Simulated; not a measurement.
# GaSb(210) (F-43m bulk, slab 11 Å thick): what a tunnelling microscope would see

The task: relax GaSb(210) (F-43m bulk, slab 11 Å thick) and compute the vacuum tail of its states by energy, as an STM tip samples it.

The COD entry's cell or inner coordinates are ideal or old and differ from later refinements, so a difference from it is no clean test against experiment.

Computed with an electronic-structure code (DFT PBEsol, scalar-relativistic, plane waves, PAW, unless a step's input says otherwise).

## Step 1: The structure to begin with

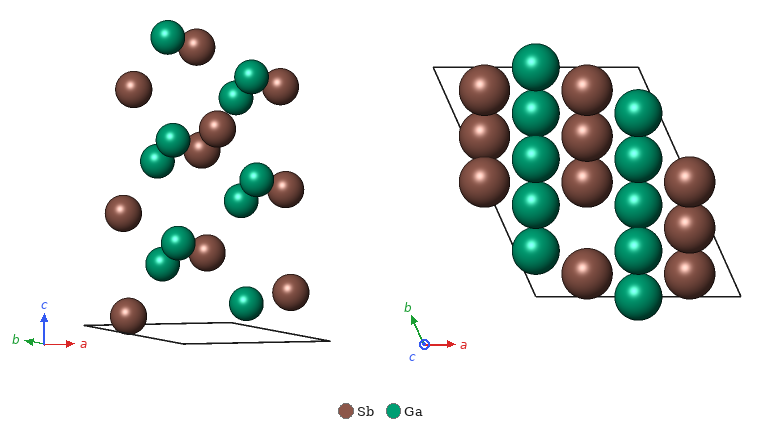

The starting structure, seen from the side (left, normal up) and from above (right) (antimony brown, gallium teal; 1×1 surface cells, with atoms on the cell's edges repeated; the outline under the slab is one cell, and the vacuum is left out).

As a file:

```cif
data_structure
_symmetry_space_group_name_H-M 'P1'
_symmetry_Int_Tables_number 1
_cell_length_a 6.1180
_cell_length_b 7.4930
_cell_length_c 28.6282
_cell_angle_alpha 90.000
_cell_angle_beta 90.000
_cell_angle_gamma 114.095
_cell_volume 1198.03
loop_
_atom_site_label
_atom_site_type_symbol
_atom_site_symmetry_multiplicity
_atom_site_Wyckoff_symbol
_atom_site_fract_x
_atom_site_fract_y
_atom_site_fract_z
_atom_site_occupancy
Sb1 Sb 1 a 0.10000 0.70000 0.29691 1
Ga1 Ga 1 a 0.70000 0.40000 0.32080 1
Sb2 Sb 1 a 0.80000 0.10000 0.34470 1
Ga2 Ga 1 a 0.40000 0.80000 0.36859 1
Sb3 Sb 1 a 0.50000 0.50000 0.39248 1
Ga3 Ga 1 a 0.10000 0.20000 0.41637 1
Sb4 Sb 1 a 0.20000 0.90000 0.44027 1
Ga4 Ga 1 a 0.80000 0.60000 0.46416 1
Sb5 Sb 1 a 0.90000 0.30000 0.48805 1
Ga5 Ga 1 a 0.50000 0.00000 0.51195 1
Sb6 Sb 1 a 0.60000 0.70000 0.53584 1
Ga6 Ga 1 a 0.20000 0.40000 0.55973 1
Sb7 Sb 1 a 0.30000 0.10000 0.58363 1
Ga7 Ga 1 a 0.90000 0.80000 0.60752 1
Sb8 Sb 1 a 0.00000 0.50000 0.63141 1
Ga8 Ga 1 a 0.60000 0.20000 0.65530 1
Sb9 Sb 1 a 0.70000 0.90000 0.67920 1
Ga9 Ga 1 a 0.30000 0.60000 0.70309 1
```

Slab cut from the bulk at the bulk's listed lattice constants, lower half held.

## Step 2: Relaxing the atoms

File input.yaml:

```yaml
crystal:
  lattice:
    - [6.118, 0.0, 0.0]
    - [-3.059, 6.84013194, 0.0]
    - [0.0, 0.0, 28.6282241523]
  atoms:
    - { symbol: Sb, position: [0.1, 0.7, 0.2969097893] }
    - { symbol: Ga, position: [0.7, 0.4, 0.3208027552] }
    - { symbol: Sb, position: [0.8, 0.1, 0.3446957212] }
    - { symbol: Ga, position: [0.4, 0.8, 0.3685886872] }
    - { symbol: Sb, position: [0.5, 0.5, 0.3924816531] }
    - { symbol: Ga, position: [0.1, 0.2, 0.4163746191] }
    - { symbol: Sb, position: [0.2, 0.9, 0.4402675851] }
    - { symbol: Ga, position: [0.8, 0.6, 0.464160551] }
    - { symbol: Sb, position: [0.9, 0.3, 0.488053517] }
    - { symbol: Ga, position: [0.5, 0.0, 0.511946483] }
    - { symbol: Sb, position: [0.6, 0.7, 0.535839449] }
    - { symbol: Ga, position: [0.2, 0.4, 0.5597324149] }
    - { symbol: Sb, position: [0.3, 0.1, 0.5836253809] }
    - { symbol: Ga, position: [0.9, 0.8, 0.6075183469] }
    - { symbol: Sb, position: [0.0, 0.5, 0.6314113128] }
    - { symbol: Ga, position: [0.6, 0.2, 0.6553042788] }
    - { symbol: Sb, position: [0.7, 0.9, 0.6791972448] }
    - { symbol: Ga, position: [0.3, 0.6, 0.7030902107] }
basis:
  ecutwfc: 420.0
  fft_grid_basis: typed
kpoints:
  mp_grid: { grid: [5, 4, 1] }
hamiltonian:
  xc: pbesol
  pseudopotentials: { kind: paw }
scf:
  occupations: { method: gaussian, width: 0.05 }
output:
  forces: true
  eigenvalues: true
efield:
  axis: 3
  dipole_correction: true
  ramp_width: 0.04
relax:
  adjacent_minimum: "off"
  f_tol: 0.04
  max_steps: 40
  constraints: [{ sites: [0, 1, 2, 3, 4, 5, 6, 7, 8] }]
```

Command:

```console
> dft run input.yaml --threads 4 --pin off --max-ram 8847MiB --backend cpu --events-out ev --progress --plain --runs-dir out
```

What it wrote:

```text
Warning: RAYON_NUM_THREADS=4 ignored (pool sized by the plan → 4); use --threads N
Engine: dft, aarch64-unknown-linux-gnu
Pseudopotentials: kind: paw
Pseudopotential: Sb, paw, valence charge 15, recommended cutoff 420 eV (normal), Sb.paw
Pseudopotential: Ga, paw, valence charge 13, recommended cutoff 420 eV (normal), Ga.paw
Functional definition: PBEsol
  exchange = pbesol_x
  correlation = pbesol_c
Crystal: 18 atoms, lattice volume = 1198.032 Å³
Basis set: ecut = 420 eV, 23447 PW (Γ), exchange–correlation on 90×108×384 points (8 copies of the dense FFT grid, shifted against one another)
Bands: 152, of which v1, the nominal top of the filled ones, is band 126 counted from 1 (125 counted from 0)
Symmetry: 1 space group operations
Space group: P1 (ITA 1), of the structure as read, at distance tolerance 1.1e-4 Å
k-points: 11 of 20 (time reversal used)
Non-local potential: Sb, projectors of the file, l = 0: 2, l = 1: 2, l = 2: 2, l = 3: 2
Non-local potential: Ga, projectors of the file, l = 0: 2, l = 1: 2, l = 2: 3, l = 3: 1
PAW form: soft (Blöchl's): semilocal exchange-correlation on the pseudo side does not see the compensation charge
PAW frozen core: Sb, regenerated for the run's functional, and the local potential with it (the file was generated under x = pbe(κ = 0.804, μ = 0.2195149727645171), c = pbe(β = 0.06672455060314922))
PAW frozen core: Ga, regenerated for the run's functional, and the local potential with it (the file was generated under x = pbe(κ = 0.804, μ = 0.2195149727645171), c = pbe(β = 0.06672455060314922))
PAW one-centre angular grid: Sb, 590 points (default); XC on 64 Gauss nodes
PAW one-centre angular grid: Ga, 590 points (default); XC on 64 Gauss nodes
Initial density: superposition of atomic densities (neutral atoms: chi_scale 0, normalization atom), corrected by the library's trained network
Initial wavefunctions: pseudopotential atomic-orbital guess
Functional: x = pbesol(κ = 0.804, μ = 0.12345679012345678), c = pbesol(β = 0.046)
SCF iter   1: F=—  HF=-91357.826449 eV  |F-HF|=—  |Δ(HF+E_count)|=         —  Δρ=2.75e-3  dr2=9.05e-1  ethr=1.77e-3  p=0.081 e·Å  D=1.23e-2 V/Å  ΔV_dip=-0.35 eV  dr2_dipole=5.75e-1  V_vac-E_F(+/−)=4.53/4.88 eV  ⟨swp⟩=6.3  Hψ=6313  notcnv=0  defer=111
efield: sawtooth ramp at fractional position 0.9800 (placed from the atoms, in the widest stretch of the axis that holds none; the zero of the levels goes with the place), width 0.0400; the density the first Hamiltonian is built on has a dipole p = 0.081 e·Å; the dipole correction subtracts the counter field D = 1.23e-2 V/Å, which shifts the + side's vacuum level by -0.35 eV against the − side's; the planar-averaged density in the ramp window peaks in size at 9.1e-7 e/Å³
preconditioner: auto → LDOS  [metal: Δε(μ)=0.035 eV  Ē_g=13.251 eV  σ=0.050 eV  W_gap=0.38  n_scr=192 (ndim 8)  ℏωp=13.7 eV  f_vac=0.530  D(μ)=8.33/eV (n_scr^D=20)  β→1.0]
SCF iter   2: F=—  HF=-91357.779605 eV  |F-HF|=—  |Δ(HF+E_count)|=   4.68e-2  Δρ=1.00e-3  dr2=3.08e-2  ethr=3.59e-4  p=0.031 e·Å  D=4.64e-3 V/Å  ΔV_dip=-0.13 eV  dr2_dipole=9.54e-3  V_vac-E_F(+/−)=4.57/4.71 eV  ⟨swp⟩=2.0  Hψ=1995  notcnv=0  defer=207
SCF iter   3: F=—  HF=-91357.777928 eV  |F-HF|=—  |Δ(HF+E_count)|=   1.68e-3  Δρ=6.30e-4  dr2=1.35e-2  ethr=1.22e-5  p=0.039 e·Å  D=5.92e-3 V/Å  ΔV_dip=-0.17 eV  dr2_dipole=5.88e-3  V_vac-E_F(+/−)=4.56/4.73 eV  ⟨swp⟩=2.0  Hψ=2926  notcnv=0  defer=207
SCF iter   4: F=—  HF=-91357.776107 eV  |F-HF|=—  |Δ(HF+E_count)|=   1.82e-3  Δρ=2.15e-4  dr2=1.92e-3  ethr=5.34e-6  p=0.038 e·Å  D=5.72e-3 V/Å  ΔV_dip=-0.16 eV  dr2_dipole=8.32e-4  V_vac-E_F(+/−)=4.55/4.72 eV  ⟨swp⟩=2.0  Hψ=2477  notcnv=0  defer=207
SCF iter   5: F=—  HF=-91357.775938 eV  |F-HF|=—  |Δ(HF+E_count)|=   1.68e-4  Δρ=8.24e-5  dr2=2.24e-4  ethr=7.63e-7  p=0.037 e·Å  D=5.55e-3 V/Å  ΔV_dip=-0.16 eV  dr2_dipole=6.45e-9  V_vac-E_F(+/−)=4.55/4.71 eV  ⟨swp⟩=2.0  Hψ=2320  notcnv=0  defer=207
SCF iter   6: F=—  HF=-91357.775940 eV  |F-HF|=—  |Δ(HF+E_count)|=   1.59e-6  Δρ=4.17e-5  dr2=6.94e-5  ethr=8.89e-8  p=0.037 e·Å  D=5.59e-3 V/Å  ΔV_dip=-0.16 eV  dr2_dipole=5.21e-8  V_vac-E_F(+/−)=4.55/4.71 eV  ⟨swp⟩=2.0  Hψ=2345  notcnv=0  defer=207
SCF iter   7: F=-91357.775923 eV  HF=-91357.775940 eV  |F-HF|=1.67e-5  |Δ(HF+E_count)|=   2.57e-7  Δρ=2.08e-5  dr2=1.84e-5  ethr=1.59e-8  p=0.037 e·Å  D=5.62e-3 V/Å  ΔV_dip=-0.16 eV  dr2_dipole=2.47e-6  V_vac-E_F(+/−)=4.55/4.71 eV  ⟨swp⟩=14.3  Hψ=8230  notcnv=0
SCF 1 converged in 7 iterations: F = -91357.775923 eV  dr2 = 1.84e-5
relax step   1: F+E_penalty+E_count = -91357.77592311 eV  Δ(F+E_penalty+E_count) = +0.000e0 eV  max|allowed force component| = 5.192e-1 eV/Å  Δτ_max = 0.0000 Å  (7 SCF iters, dr2 threshold 4.00e-5 eV, accepted)
[... from here on, the SCF cycles and remarks between the steps are left out ...]
relax step   2: F+E_penalty+E_count = -91358.06708898 eV  Δ(F+E_penalty+E_count) = -2.912e-1 eV  max|allowed force component| = 4.216e-1 eV/Å  Δτ_max = 0.1948 Å  (6 SCF iters, dr2 threshold 1.68e-5 eV, accepted)
relax step   3: F+E_penalty+E_count = -91358.24101866 eV  Δ(F+E_penalty+E_count) = -1.739e-1 eV  max|allowed force component| = 2.685e-1 eV/Å  Δτ_max = 0.1904 Å  (8 SCF iters, dr2 threshold 1.11e-5 eV, accepted)
relax step   4: F+E_penalty+E_count = -91358.32631602 eV  Δ(F+E_penalty+E_count) = -8.530e-2 eV  max|allowed force component| = 1.327e-1 eV/Å  Δτ_max = 0.1951 Å  (7 SCF iters, dr2 threshold 2.93e-5 eV, accepted)
relax step   5: F+E_penalty+E_count = -91358.36162811 eV  Δ(F+E_penalty+E_count) = -3.531e-2 eV  max|allowed force component| = 1.434e-1 eV/Å  Δτ_max = 0.2000 Å  (8 SCF iters, dr2 threshold 4.30e-6 eV, accepted)
relax step   6: F+E_penalty+E_count = -91358.40292111 eV  Δ(F+E_penalty+E_count) = -4.129e-2 eV  max|allowed force component| = 1.957e-1 eV/Å  Δτ_max = 0.1951 Å  (8 SCF iters, dr2 threshold 5.03e-6 eV, accepted)
relax step   7: F+E_penalty+E_count = -91358.45397019 eV  Δ(F+E_penalty+E_count) = -5.105e-2 eV  max|allowed force component| = 2.549e-1 eV/Å  Δτ_max = 0.1951 Å  (6 SCF iters, dr2 threshold 3.83e-5 eV, accepted)
relax step   8: F+E_penalty+E_count = -91358.51582899 eV  Δ(F+E_penalty+E_count) = -6.186e-2 eV  max|allowed force component| = 2.834e-1 eV/Å  Δτ_max = 0.1951 Å  (5 SCF iters, dr2 threshold 6.50e-5 eV, accepted)
relax step   9: F+E_penalty+E_count = -91358.58413111 eV  Δ(F+E_penalty+E_count) = -6.830e-2 eV  max|allowed force component| = 2.727e-1 eV/Å  Δτ_max = 0.1951 Å  (5 SCF iters, dr2 threshold 8.03e-5 eV, accepted)
relax step  10: F+E_penalty+E_count = -91358.65902443 eV  Δ(F+E_penalty+E_count) = -7.489e-2 eV  max|allowed force component| = 2.092e-1 eV/Å  Δτ_max = 0.1906 Å  (5 SCF iters, dr2 threshold 6.88e-5 eV, accepted)
relax step  11: F+E_penalty+E_count = -91358.72248420 eV  Δ(F+E_penalty+E_count) = -6.346e-2 eV  max|allowed force component| = 1.254e-1 eV/Å  Δτ_max = 0.1932 Å  (5 SCF iters, dr2 threshold 2.58e-5 eV, accepted)
relax step  12: F+E_penalty+E_count = -91358.75232131 eV  Δ(F+E_penalty+E_count) = -2.984e-2 eV  max|allowed force component| = 1.216e-1 eV/Å  Δτ_max = 0.1934 Å  (8 SCF iters, dr2 threshold 5.64e-6 eV, accepted)
relax step  13: F+E_penalty+E_count = -91358.75053828 eV  Δ(F+E_penalty+E_count) = +1.783e-3 eV  max|allowed force component| = 1.832e-1 eV/Å  Δτ_max = 0.2000 Å  (6 SCF iters, dr2 threshold 5.31e-6 eV, rejected (line search))
relax step  14: F+E_penalty+E_count = -91358.76353589 eV  Δ(F+E_penalty+E_count) = -1.121e-2 eV  max|allowed force component| = 1.165e-1 eV/Å  Δτ_max = 0.0968 Å  (7 SCF iters, accepted)
relax step  15: F+E_penalty+E_count = -91358.76647020 eV  Δ(F+E_penalty+E_count) = -2.934e-3 eV  max|allowed force component| = 6.338e-2 eV/Å  Δτ_max = 0.0874 Å  (5 SCF iters, dr2 threshold 1.25e-5 eV, accepted)
relax step  16: F+E_penalty+E_count = -91358.76846210 eV  Δ(F+E_penalty+E_count) = -1.992e-3 eV  max|allowed force component| = 1.586e-2 eV/Å  Δτ_max = 0.0299 Å  (7 SCF iters, accepted)
SCF converged after 7 iterations
Free energy (F): -91358.768462 eV
Harris-Foulkes:  -91358.768462 eV  (|F-HF|=4.71e-9)
Internal energy: -91358.763265 eV  (E = F + TS)
E sigma→0 (E₀):  -91358.765864 eV
Entropy (-TS):   -0.005197 eV (-0.289 meV/atom)
Fermi energy:    0.491746 eV
Dipole field:    D = 0.001329 V/Å  (p = 0.008796 e·Å, saw-weighted, corrected)
Work function:   Φ+ = 4.6671 eV   Φ− = 4.7051 eV
Levels:          The Fermi level and band energies are counted from a zero that moves with the ramp; work functions are not
--- Per-component energies (eV) ---
  E_band       = -4090.580578
  E_kinetic    = 2899.234479
  E_local      = -251193.059558  (includes V_loc(G=0)·N_el)
  E_nonlocal   = 7102.476287
  E_hartree    = 123308.795058
  E_xc         = -1845.438940
  E_vxc        = -1380.416908  (∫ρ·V_xc dr)
  E_paw        = -58034.727044  (= ΣΔE_a)
  E_vpaw       = -8136.419507  (= ΣTr[D̂ρ^β])
  E_aug_tail   = -0.001042  (compensation charges beyond the density's cutoff)
  E_efield     = 0.000006  (sawtooth field / dipole correction)
  E_vefield    = 0.015293  (∫n·V_field dr)
  E_ewald      = 86393.203975
  E_core_change = 10.753514  (= ΣΔE_core)
  E_smearing   = -0.005197  (= −TS)
  E_closure    = 0.000000  (closes the sum)
  Σ components = -91358.768462   (vs F -91358.768462, Δ=0.00e0)
--- Forces (eV/Å), atoms counted from 1 ---
  atom   1  Sb    -0.48320200     0.26058597    -0.20594291
  atom   2  Ga     0.81820383     0.51603149     0.65486626
  atom   3  Sb     0.25972647    -0.60346673    -0.46863935
  atom   4  Ga    -0.24799818    -0.12086612    -0.05134927
  atom   5  Sb    -0.34157154    -0.16192019    -0.14397666
  atom   6  Ga    -0.13397328     0.13389603     0.08908815
  atom   7  Sb     0.02443228    -0.04823159     0.08383786
  atom   8  Ga     0.19700334    -0.00138561     0.11843846
  atom   9  Sb    -0.09425911     0.01563496    -0.08545091
  atom  10  Ga     0.00241693     0.00046630    -0.00227599
  atom  11  Sb    -0.00114701     0.01585585     0.01115746
  atom  12  Ga     0.00002790     0.00210411     0.00432095
  atom  13  Sb     0.00156210    -0.01260109     0.01278344
  atom  14  Ga    -0.00627461     0.00700877    -0.00298287
  atom  15  Sb     0.00479884    -0.00329781    -0.00071358
  atom  16  Ga     0.00028745    -0.00458039    -0.01330127
  atom  17  Sb     0.01004265     0.00436104     0.00114496
  atom  18  Ga    -0.01008578     0.00040855    -0.00098515
  max |Σ_I F_I| component: 1.96e-5 eV/Å
--- Band table (eV; the first three rows and the last of 11) ---
  k-point 0: bands = ["-28.2431", "-28.2363", "-28.2202", "-28.2088", "-28.1935", "-28.1439", "-28.1352", "-28.1314", "-28.1192", "-28.1126", "-28.0810", "-28.0769", "-28.0716", "-28.0594", "-28.0561", "-28.0532", "-28.0435", "-28.0354", "-28.0266", "-28.0227", "-28.0216", "-28.0145", "-27.9951", "-27.9855", "-27.9746", "-27.9721", "-27.9671", "-27.9617", "-27.9547", "-27.9478", "-27.9340", "-27.9237", "-27.8849", "-27.8458", "-27.8441", "-27.8332", "-27.8231", "-27.8005", "-27.7952", "-27.7909", "-27.6210", "-27.6161", "-27.5909", "-27.5524", "-27.5499", "-14.5502", "-14.5483", "-14.5141", "-14.4499", "-14.4456", "-14.3963", "-14.3938", "-14.3806", "-14.3717", "-14.3605", "-14.3579", "-14.3312", "-14.3277", "-14.3256", "-14.3221", "-14.3207", "-14.3122", "-14.3063", "-14.2714", "-14.2688", "-14.2444", "-14.2391", "-14.2320", "-14.2295", "-14.2242", "-14.2129", "-14.2095", "-14.2033", "-14.1930", "-14.1905", "-14.1794", "-14.1765", "-14.1706", "-14.1691", "-14.1653", "-14.1576", "-14.1520", "-14.1489", "-14.1355", "-14.1327", "-14.1192", "-14.1133", "-14.0897", "-14.0607", "-14.0254", "-10.6246", "-10.0501", "-9.2771", "-8.6156", "-8.5419", "-8.5202", "-8.3466", "-8.0291", "-7.9465", "-5.9176", "-5.8285", "-5.7436", "-5.5898", "-5.3872", "-4.5915", "-4.3795", "-3.0842", "-2.8547", "-2.7827", "-2.5366", "-2.4208", "-2.2662", "-2.1864", "-1.9427", "-1.7997", "-1.5899", "-1.5130", "-1.1593", "-1.0680", "-1.0205", "-0.5771", "-0.2939", "-0.2508", "0.0023", "0.1669", "0.5861", "0.8669", "1.1329", "1.8320", "1.9715", "2.4272", "2.6599", "2.7839", "2.8541", "3.1061", "3.2848", "3.4122", "3.4357", "3.6714", "3.7881", "3.7904", "4.0293", "4.2621", "4.3911", "4.5139", "4.6314", "4.8037", "4.8824", "4.9588", "4.9952", "5.1197", "5.1294"]
[... 3 lines left out ...]
--- Relaxed structure (16 steps of the walk, 15 accepted, 0 SCFs on fresh bases) ---
  F+E_penalty+E_count = -91358.76846210 eV   max|allowed force component| = 1.586e-2 eV/Å
  atoms:
    - { symbol: Sb, position: [0.10000000000000006, 0.7, 0.29690978929999995] }
    - { symbol: Ga, position: [0.6999999999999998, 0.39999999999999997, 0.32080275519999996] }
    - { symbol: Sb, position: [0.8, 0.09999999999999999, 0.34469572119999997] }
    - { symbol: Ga, position: [0.39999999999999997, 0.7999999999999999, 0.36858868719999993] }
    - { symbol: Sb, position: [0.49999999999999994, 0.49999999999999994, 0.3924816531] }
    - { symbol: Ga, position: [0.09999999999999999, 0.19999999999999998, 0.4163746191] }
    - { symbol: Sb, position: [0.19999999999999993, 0.8999999999999998, 0.44026758509999997] }
    - { symbol: Ga, position: [0.8, 0.5999999999999999, 0.4641605509999999] }
    - { symbol: Sb, position: [0.8999999999999999, 0.29999999999999993, 0.48805351699999994] }
    - { symbol: Ga, position: [0.5025897919299445, -0.0034879080996488955, 0.512436789998027] }
    - { symbol: Sb, position: [0.6048533335477242, 0.6975472258846357, 0.5372463218243407] }
    - { symbol: Ga, position: [0.19296870604810273, 0.4043270255673481, 0.5602342991605312] }
    - { symbol: Sb, position: [0.29560370644241296, 0.10340585505502134, 0.5812601250607973] }
    - { symbol: Ga, position: [0.9051354898369928, 0.8093913436096886, 0.6124531207172128] }
    - { symbol: Sb, position: [0.019442918742974297, 0.5046081032766448, 0.6359098321270771] }
    - { symbol: Ga, position: [0.5955854079102572, 0.20901974464004308, 0.6532703365959361] }
    - { symbol: Sb, position: [0.7133858102894283, 0.9105606797657091, 0.6862125378810424] }
    - { symbol: Ga, position: [0.4499378804951348, 0.5164795077379423, 0.6726536674260901] }
```

Wall time 19 min (4 threads of Arm Neoverse V2, shared host); peak memory 4.2 GiB.

Step by step:

```csv
step,E - E(step 1) (eV/cell),largest force component (eV/Å)
1,0.0000,0.5192
2,-0.2912,0.4216
3,-0.4651,0.2685
4,-0.5504,0.1327
5,-0.5857,0.1434
6,-0.6270,0.1957
7,-0.6780,0.2549
8,-0.7399,0.2834
9,-0.8082,0.2727
10,-0.8831,0.2092
11,-0.9466,0.1254
12,-0.9764,0.1216
13,-0.9746,0.1832
14,-0.9876,0.1165
15,-0.9905,0.0634
16,-0.9925,0.0159
```

Step 1 is the start. Step 13 was tried and not accepted.

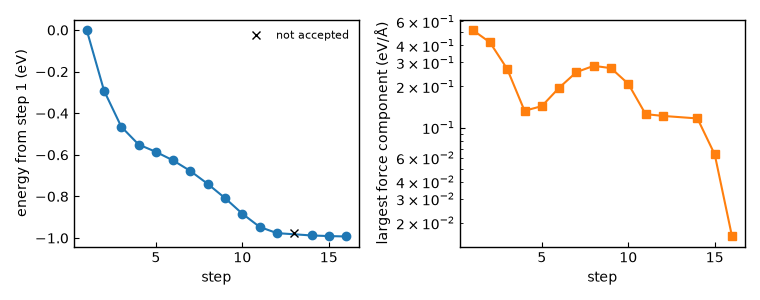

Energy and largest force along the relaxation.

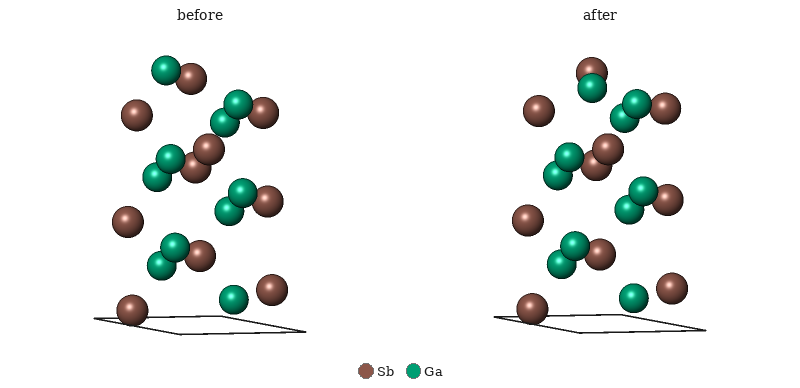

The structure before (left) and after (right) the relaxation, drawn at the same scale.

A dipole layer in the vacuum cancels the field that periodic copies would set up if the slab's two faces differ.

Atoms 1, 2, 3, 4, 5, 6, 7, 8, 9, counted from 1, stay fixed.

Read from this run: work function 4.67 eV (top face), 4.71 eV (bottom face); dipole along +c 0.009 e·Å per cell.

(Continued in part 2 of 2.)
